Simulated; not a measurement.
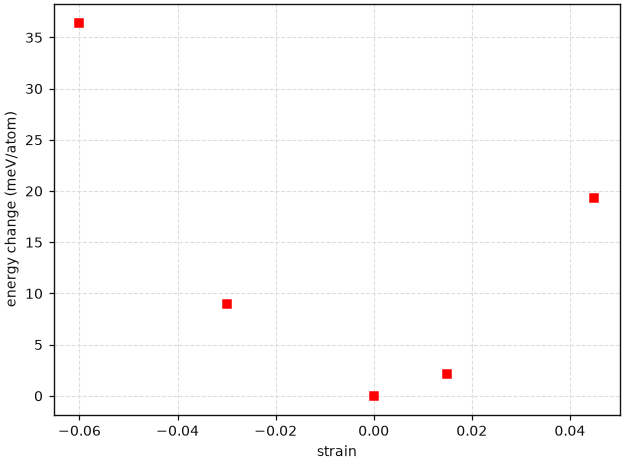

The figure shows the energy change against strain for ScCl, space group R-3m (No. 166).

Structure:
```xyz
4
Lattice="1.7365 1.0026 8.9033 -1.7365 1.0026 8.9033 0.0000 -2.0051 8.9033" Properties=species:S:1:pos:R:3 pbc="T T T"
Sc    0.0000    0.0000    5.7079
Sc    0.0000    0.0000   21.0021
Cl    0.0000    0.0000   10.4543
Cl    0.0000    0.0000   16.2557
```

Calculation: homogeneous strain of a crystal along one Voigt pattern with engineering shear, fractional coordinates fixed, by plane-wave density functional theory with PAW datasets, free energies less that of the undisturbed cell, pressure positive in compression; scalar-relativistic. Level: PBEsol, no spin polarisation.

```json
{"setting": "wave cutoff", "value": "420 eV"}
{"setting": "k mesh", "value": "18×18×18"}
{"setting": "occupations", "value": "Gaussian"}
{"setting": "smearing width", "value": "0.15 eV"}
{"setting": "k shift", "value": "(0, 0, 0) (mesh steps)"}
{"setting": "start", "value": "as given"}
{"setting": "strain pattern", "value": "(1, -1, 0, 0, 0, 0) (xx yy zz yz xz xy with engineering shear)"}
```

From this curve and the settings, what does the calculation give for the tensile stress summed over the strain pattern and pressure at the same points?

The tensile stress summed over the strain pattern rises from −8.7 GPa at strain −0.060 to 6.0 GPa at 0.045, and changes sign near 0.000. The pressure goes from −1.006 GPa at strain −0.060 to −1.273 GPa at 0.045, not monotonically, with a low of −1.600 GPa at 0.000.

```json
{"strain": "-0.060", "tensile stress summed over the strain pattern (GPa)": "-8.7", "pressure (GPa)": "-1.006"}
{"strain": "-0.030", "tensile stress summed over the strain pattern (GPa)": "-4.2", "pressure (GPa)": "-1.456"}
{"strain": "0.000", "tensile stress summed over the strain pattern (GPa)": "0.0", "pressure (GPa)": "-1.600"}
{"strain": "0.015", "tensile stress summed over the strain pattern (GPa)": "2.0", "pressure (GPa)": "-1.565"}
{"strain": "0.045", "tensile stress summed over the strain pattern (GPa)": "6.0", "pressure (GPa)": "-1.273"}
```

Keep in mind: no spin polarisation, a magnetic state may lie lower; reference crystal is not relaxed.

Timing: 4 of the runs behind this (PBEsol single point; inputs of 4 atoms) took 3 to 4.4 min of wall time each, on one thread of Arm Neoverse V1. Launch command: `dft run input.yaml --threads 1 --pin off --max-ram 2560MiB --backend cpu --events-out ev --progress --plain --runs-dir out`. The hosts were shared, and the program was a development build.
